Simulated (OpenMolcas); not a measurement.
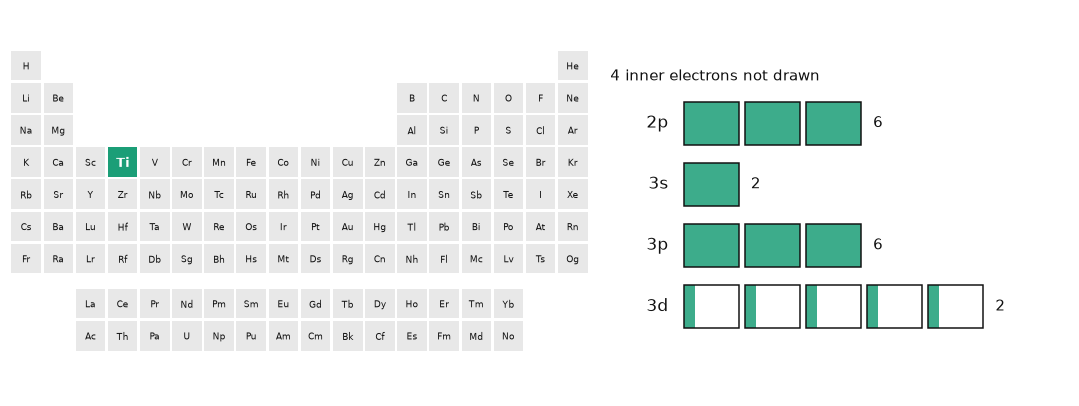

Fig. 1: Left, the place of titanium in the periodic table; right, the outer shells of the leading configuration of the lowest level: a box for each of the 2l + 1 orbitals, shaded by the share of the shell that is filled, with the electron count at the right.

**Multiconfigurational calculation, with input and output: Ti²⁺**

Ti²⁺, among 6 point charges of −1.5 e at 1.97 Å, octahedron (Oh), whose field is part of the energies. Computed at this level: state-averaged CASSCF, active space 2 electrons in the shell 3d, basis ANO-RCC-VDZP, DKH2 scalar Hamiltonian, spin-orbit coupling by RASSI with atomic mean-field integrals (OpenMolcas).

The input:
```
&GATEWAY
Coord
1

Ti 0.0 0.0 0.0
Basis=ANO-RCC-VDZP
Group=XYZ
NoMove
AngMom=0.0 0.0 0.0
AMFI
XField
3 Angstrom 0
1.970000 0.000000 0.000000 -1.500000
0.000000 1.970000 0.000000 -1.500000
0.000000 0.000000 1.970000 -1.500000
&SEWARD
&RASSCF
FileOrb=start.orb
Symmetry=1
Spin=3
nActEl=2 0 0
Inactive=3 6
Ras2=5 0
CIRoot=10 10 1
SDav=10
CIMx=300
Iter=120 100
PrWF=0.3
OrbListing=Nothing
MaxOrb=0
>>> COPY $Project.JobIph JOB001
&RASSCF
FileOrb=start.orb
Symmetry=1
Spin=1
nActEl=2 0 0
Inactive=3 6
Ras2=5 0
CIRoot=15 15 1
SDav=15
CIMx=300
Iter=120 100
PrWF=0.3
OrbListing=Nothing
MaxOrb=0
>>> COPY $Project.JobIph JOB002
&RASSI
NrOfJobIphs=2 10 15
1 2 3 4 5 6 7 8 9 10
1 2 3 4 5 6 7 8 9 10 11 12 13 14 15
IphNames
JOB001
JOB002
EJob
SpinOrbit
DIPRint=1.0
SOCoupling=1000.0
Subsets=2
Property=9
'ANGMOM' 1 'ANGMOM' 2 'ANGMOM' 3 'MLTPL  1' 1 'MLTPL  1' 2 'MLTPL  1' 3
'AMFI' 1 'AMFI' 2 'AMFI' 3
SOProperty=3
'ANGMOM' 1 'ANGMOM' 2 'ANGMOM' 3
```

The file start.orb holds starting orbitals from an earlier step. A driver script formed the levels outside the program, from RASSI's spin-orbit matrix and the active-space energies, averaged over the components of each term or state.

Launched with:
```bash
OMP_NUM_THREADS=1 MOLCAS_MEM=1689 MOLCAS_PROJECT=a pymolcas a.inp > a.log  # once for each step of the input, in one work folder
```

Log (extracts):
```
--- SEWARD ---
Basis set label: TI.ANO-RCC...5S4P2D1F.

      Electronic valence basis set:
      ------------------
      Associated Effective Charge  22.000000 au
      Associated Actual Charge     22.000000 au
      Nuclear Model: Point charge

      Shell  nPrim  nBasis  Cartesian Spherical Contaminant
         s      21       5        X
         p      15       4        X
         d      10       2                 X
         f       6       1                 X
                  Relativistic Douglas-Kroll-Hess integrals:
                    - DKH order of Hamiltonian: 2
                    - DKH order of Properties : 0
                  Atomic mean-field integrals
--- RASSCF ---
Wave function specifications:
      -----------------------------

      Number of closed shell electrons          18
      Number of electrons in active shells       2
      Max number of holes in RAS1 space          0
      Max nr of electrons in RAS3 space          0
      Number of inactive orbitals                9
      Number of active orbitals                  5
      Number of secondary orbitals              20
      Spin quantum number                      1.0
      State symmetry                             1
Orbital specifications:
      -----------------------

      Symmetry species                           1   2
                                                ag  au
      Frozen orbitals                            0   0
      Inactive orbitals                          3   6
      Active orbitals                            5   0
      RAS1 orbitals                              0   0
      RAS2 orbitals                              5   0
      RAS3 orbitals                              0   0
      Secondary orbitals                         7  13
      Deleted orbitals                           0   0
      Number of basis functions                 15  19
      Number of CSFs                            10
      Number of root(s) required                10
      Iter CI   SX   CI       RASSCF       Energy    max ROT     max BLB   max BLB  Level Ln srch  Step   QN
          iter iter root      energy       change     param      element    value   shift minimum  type update
 Nr of preliminary CI iterations:   1
        1   1    5    0  -856.87743274    0.00E+00  -7.85E-02    4  10 2 -5.29E-02*  0.64   0.00    SX    NO
        2   1    5    0  -856.88825368   -1.08E-02* -2.69E-02    5  11 2  1.92E-02*  0.68   0.00    SX    NO
        3   1    5    0  -856.88977228   -1.52E-03*  1.39E-02    8  15 1  7.26E-03*  0.68   0.00    SX    NO
        4   1    5    0  -856.89011916   -3.47E-04*  6.62E-03    8  15 1  3.44E-03*  0.68   0.00    SX    NO
        5   1    4    0  -856.89020113   -8.20E-05* -6.17E-03    8  15 1  1.65E-03*  0.68   1.95    LS   YES
        6   1    4    0  -856.89022665   -2.55E-05* -3.57E-04    5  11 2 -4.54E-04*  0.68   1.02    QN   YES
        7   1    4    0  -856.89022703   -3.76E-07* -2.78E-04    5  11 2 -1.77E-04*  0.68   1.78    LS   YES
        8   1    4    0  -856.89022712   -8.95E-08* -1.21E-04    6  16 2  6.31E-05   0.68   1.00    QN   YES
        9   1    4    0  -856.89022713   -1.87E-08* -2.45E-05    4   7 2  3.78E-05   0.68   1.29    QN   YES
       10   1    3    0  -856.89022714   -2.35E-09  -4.69E-06    6   9 2  9.69E-06   0.68   1.16    QN   YES
      Convergence after 10 iterations
       11   1    3    0  -856.89022714   -1.13E-10  -4.69E-06    6  16 2 -1.47E-06   0.68   1.16    QN   YES
      Natural orbitals and occupation numbers for root  1
      sym 1:  -0.000000   0.938205   0.061795   0.938205   0.061795
      Natural orbitals and occupation numbers for root  2
      sym 1:   0.955586   0.955586  -0.000000   0.044414   0.044414
      Natural orbitals and occupation numbers for root  3
      sym 1:   0.955579   0.044421   0.044421   0.955579   0.000000
::    RASSCF root number  1 Total energy:   -856.93889227
::    RASSCF root number  2 Total energy:   -856.93889227
::    RASSCF root number  3 Total energy:   -856.93889227
::    RASSCF root number  4 Total energy:   -856.89881928
::    RASSCF root number  5 Total energy:   -856.89881928
::    RASSCF root number  6 Total energy:   -856.89881928
::    RASSCF root number  7 Total energy:   -856.84838267
::    RASSCF root number  8 Total energy:   -856.84691801
::    RASSCF root number  9 Total energy:   -856.84691801
::    RASSCF root number 10 Total energy:   -856.84691801
--- RASSCF ---
Wave function specifications:
      -----------------------------

      Number of closed shell electrons          18
      Number of electrons in active shells       2
      Max number of holes in RAS1 space          0
      Max nr of electrons in RAS3 space          0
      Number of inactive orbitals                9
      Number of active orbitals                  5
      Number of secondary orbitals              20
      Spin quantum number                      0.0
      State symmetry                             1
Orbital specifications:
      -----------------------

      Symmetry species                           1   2
                                                ag  au
      Frozen orbitals                            0   0
      Inactive orbitals                          3   6
      Active orbitals                            5   0
      RAS1 orbitals                              0   0
      RAS2 orbitals                              5   0
      RAS3 orbitals                              0   0
      Secondary orbitals                         7  13
      Deleted orbitals                           0   0
      Number of basis functions                 15  19
      Number of CSFs                            15
      Number of root(s) required                15
      Iter CI   SX   CI       RASSCF       Energy    max ROT     max BLB   max BLB  Level Ln srch  Step   QN
          iter iter root      energy       change     param      element    value   shift minimum  type update
 Nr of preliminary CI iterations:   1
        1   1    4    0  -856.83463946    0.00E+00  -1.34E-02    8  15 1 -7.04E-03*  0.68   0.00    SX    NO
        2   1    5    0  -856.83534359   -7.04E-04*  4.88E-03    4  12 2 -7.43E-03*  0.67   0.00    SX    NO
        3   1    5    0  -856.83548410   -1.41E-04*  2.42E-03    4  12 2 -2.91E-03*  0.66   0.00    SX    NO
        4   1    5    0  -856.83551776   -3.37E-05*  1.22E-03    4  12 2 -1.43E-03*  0.66   0.00    SX    NO
        5   1    4    0  -856.83552596   -8.20E-06*  1.18E-03    4  12 2 -6.82E-04*  0.66   1.98    LS   YES
        6   1    4    0  -856.83552862   -2.66E-06* -4.66E-05    4   9 2  6.95E-05   0.66   1.01    QN   YES
        7   1    4    0  -856.83552863   -1.44E-08*  4.31E-05    4   9 2  2.56E-05   0.66   1.75    QN   YES
        8   1    3    0  -856.83552864   -3.45E-09  -2.29E-06    4   9 2 -3.81E-06   0.66   1.01    QN   YES
      Convergence after  8 iterations
        9   1    3    0  -856.83552864   -2.86E-11  -2.29E-06    4   9 2 -1.59E-06   0.66   1.01    QN   YES
      Natural orbitals and occupation numbers for root  1
      sym 1:   0.000003   0.926411   0.054085   0.977658   0.041844
      Natural orbitals and occupation numbers for root  2
      sym 1:   1.235531   0.004994   0.264708   0.493554   0.001213
      Natural orbitals and occupation numbers for root  3
      sym 1:   0.174542   0.010282   1.184623   0.630079   0.000473
::    RASSCF root number  1 Total energy:   -856.88894279
::    RASSCF root number  2 Total energy:   -856.88894279
::    RASSCF root number  3 Total energy:   -856.88894279
::    RASSCF root number  4 Total energy:   -856.88738683
::    RASSCF root number  5 Total energy:   -856.88738683
::    RASSCF root number  6 Total energy:   -856.83945706
::    RASSCF root number  7 Total energy:   -856.83724772
::    RASSCF root number  8 Total energy:   -856.83724772
::    RASSCF root number  9 Total energy:   -856.83724772
::    RASSCF root number 10 Total energy:   -856.82538325
::    RASSCF root number 11 Total energy:   -856.82538325
::    RASSCF root number 12 Total energy:   -856.82538325
::    RASSCF root number 13 Total energy:   -856.78274562
::    RASSCF root number 14 Total energy:   -856.78274562
::    RASSCF root number 15 Total energy:   -856.69848627
--- RASSI ---
SPIN-FREE ENERGIES:
  (Shifted by EMIN (a.u.) =       -856.9388922713)

 SF State       Relative EMIN(au)   Rel lowest level(eV)    D:o, cm**(-1)      L_eff

     1             0.0000000000        0.0000000000              0.0000         2.9
     2             0.0000000000        0.0000000000              0.0000         2.9
     3             0.0000000000        0.0000000000              0.0000         2.9
     4             0.0400729897        1.0904416015           8795.0046         3.0
     5             0.0400729897        1.0904416015           8795.0046         3.0
     6             0.0400729897        1.0904416015           8795.0046         3.0
    11             0.0499494832        1.3591946812          10962.6444         2.8
    12             0.0499494832        1.3591946812          10962.6444         2.8
    13             0.0499494832        1.3591946812          10962.6444         2.8
    14             0.0515054380        1.4015343679          11304.1370         3.0
    15             0.0515054380        1.4015343679          11304.1370         3.0
     7             0.0905095983        2.4628916389          19864.5607         3.0
     9             0.0919742597        2.5027471048          20186.0167         1.1
    10             0.0919742597        2.5027471048          20186.0167         1.1
     8             0.0919742597        2.5027471048          20186.0167         1.1
    16             0.0994352070        2.7057698243          21823.5054         3.5
    17             0.1016445483        2.7658890645          22308.3998         3.4
    18             0.1016445483        2.7658890645          22308.3998         3.4
    19             0.1016445483        2.7658890645          22308.3998         3.4
    20             0.1135090181        3.0887377328          24912.3499         4.0
    21             0.1135090181        3.0887377328          24912.3499         4.0
    22             0.1135090181        3.0887377328          24912.3499         4.0
    23             0.1561466465        4.2489667096          34270.2277         3.2
    24             0.1561466465        4.2489667096          34270.2277         3.2
    25             0.2404059976        6.5417804568          52763.0177         1.6
     Dipole printing threshold changed to   1.00000000E+00
Eigenvalues of complex Hamiltonian:
   -----------------------------------
  (Shifted by EMIN (a.u.) =       -856.9388922713)

 SO State       Relative EMIN(au)   Rel lowest level(eV)    D:o, cm**(-1)     J-value

     1            -0.0003809208        0.0000000000              0.0000         2.1
     2            -0.0003809208        0.0000000000              0.0000         2.2
     3            -0.0003673838        0.0003683613              2.9710         2.1
     4            -0.0003673838        0.0003683613              2.9710         2.2
     5            -0.0003673838        0.0003683613              2.9710         2.2
     6             0.0003469773        0.0198071176            159.7552         2.2
     7             0.0003469773        0.0198071176            159.7552         3.1
     8             0.0003469773        0.0198071176            159.7552         3.1
     9             0.0007069350        0.0296020642            238.7567         3.1
    10             0.0398276645        1.0941313453           8824.7644         2.3
    11             0.0398990390        1.0960735459           8840.4293         2.4
    12             0.0398990390        1.0960735459           8840.4293         2.4
    13             0.0398990390        1.0960735459           8840.4293         2.5
    14             0.0402009471        1.1042888833           8906.6905         2.8
    15             0.0402009471        1.1042888833           8906.6905         2.8
    16             0.0402009471        1.1042888833           8906.6905         2.5
    17             0.0402106991        1.1045542487           8908.8308         2.9
    18             0.0402106991        1.1045542487           8908.8308         2.5
    19             0.0499904025        1.3706735339          11055.2276         2.2
    20             0.0499904025        1.3706735339          11055.2276         2.2
    21             0.0499904025        1.3706735339          11055.2276         2.2
    22             0.0514984722        1.4117102033          11386.2107         2.4
    23             0.0514984722        1.4117102033          11386.2107         2.4
    24             0.0904974296        2.4729258948          19945.4925         2.5
    25             0.0904974296        2.4729258948          19945.4925         2.7
    26             0.0904974296        2.4729258948          19945.4925         2.5
    27             0.0914730206        2.4994730791          20159.6099         0.4
    28             0.0917417316        2.5067850774          20218.5852         0.8
    29             0.0917417316        2.5067850774          20218.5852         0.8
    30             0.0917417316        2.5067850774          20218.5852         1.1
    31             0.0922036747        2.5193551897          20319.9700         1.1
    32             0.0922036747        2.5193551897          20319.9700         1.8
    33             0.0922036747        2.5193551897          20319.9700         1.8
    34             0.0922158618        2.5196868165          20322.6447         2.0
    35             0.0922158618        2.5196868165          20322.6447         1.1
    36             0.0994652624        2.7169530561          21913.7043         2.8
    37             0.1016823921        2.7772842298          22400.3080         2.7
    38             0.1016823921        2.7772842298          22400.3080         2.7
    39             0.1016823921        2.7772842298          22400.3080         2.7
    40             0.1135119367        3.0991825377          24996.5929         3.7
    41             0.1135119367        3.0991825377          24996.5929         3.2
Weights of the five most important spin-orbit-free states for each spin-orbit state.

 SO State  Total energy (au)           Spin-free states, spin, and weights
 -------------------------------------------------------------------------------------------------------
    1        -0.000381       3 1.0  0.5683    2 1.0  0.2820    1 1.0  0.1491    6 1.0  0.0003    4 1.0  0.0001
    2        -0.000381       1 1.0  0.5172    2 1.0  0.3842    3 1.0  0.0980    5 1.0  0.0002    4 1.0  0.0002
    3        -0.000367       2 1.0  0.4945    3 1.0  0.4908    1 1.0  0.0145    5 1.0  0.0001    4 1.0  0.0001
    4        -0.000367       1 1.0  0.4963    2 1.0  0.3092    3 1.0  0.1943    6 1.0  0.0001    4 1.0  0.0000
    5        -0.000367       1 1.0  0.4890    3 1.0  0.3146    2 1.0  0.1961    6 1.0  0.0001    5 1.0  0.0000
    6         0.000347       3 1.0  0.4923    2 1.0  0.4884    1 1.0  0.0191    5 1.0  0.0001    4 1.0  0.0001
    7         0.000347       3 1.0  0.4992    1 1.0  0.4889    2 1.0  0.0117    6 1.0  0.0001    5 1.0  0.0001
    8         0.000347       2 1.0  0.4997    1 1.0  0.4918    3 1.0  0.0083    6 1.0  0.0001    4 1.0  0.0001
    9         0.000707       3 1.0  0.3333    2 1.0  0.3333    1 1.0  0.3333   16 0.0  0.0000   10 1.0  0.0000
   10         0.039828       4 1.0  0.3333    5 1.0  0.3333    6 1.0  0.3333   20 0.0  0.0000    1 1.0  0.0000
   11         0.039899       6 1.0  0.4975    5 1.0  0.2889    4 1.0  0.2087   13 0.0  0.0018   11 0.0  0.0016
   12         0.039899       6 1.0  0.4975    4 1.0  0.2889    5 1.0  0.2087   12 0.0  0.0016   11 0.0  0.0015
```

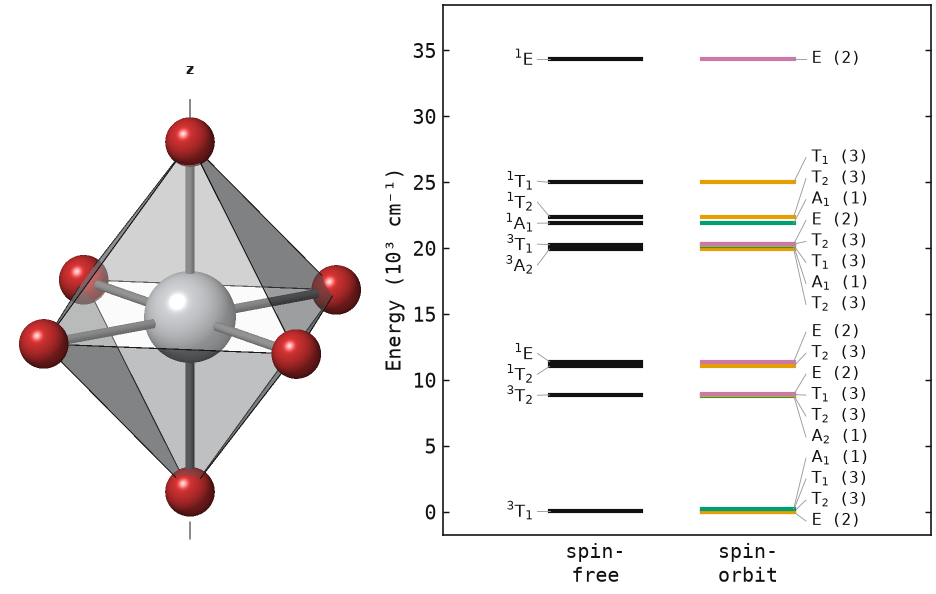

Fig. 2: Ti²⁺ (3d²) among 6 point charges of −1.5 e at 1.97 Å, arranged as: octahedron (Oh), with its levels. Labels give the representation in O, Td, D4 or D3 as the site allows (double group for half-integer spin) where it could be assigned and, in brackets, the degeneracy; spin-free states, where drawn, share the zero of the spin-orbit levels. The ground level is E, doubly degenerate, 100 % from states of spin multiplicity 3. Its principal g values are all close to zero. The next level lies at 3.0 cm⁻¹ (T₂). The lowest spin-free state is ³T₁, from the free-ion F term; of the same spin there follow at 8,800 cm⁻¹ (³T₂), 19,900 cm⁻¹ (³A₂) and 20,200 cm⁻¹ (³T₁) above it.

Summary:

| quantity | value |
| --- | --- |
| outcome | converged |
| energy of the lowest spin-free term | −856.93889 hartree |
| energy of the lowest spin-orbit level | −856.93927 hartree |
| largest spread among components of a term | 0.0 cm⁻¹ |
| hardware | 1 thread of Arm Neoverse V2, 24 GiB of memory available, shared host |
| wall time | 4.4 s |

Remarks:

Without dynamic correlation the splittings between terms come out too large, often by 20 to 50 %. Limits: point charges lack covalency, field too small at true ligand charges.
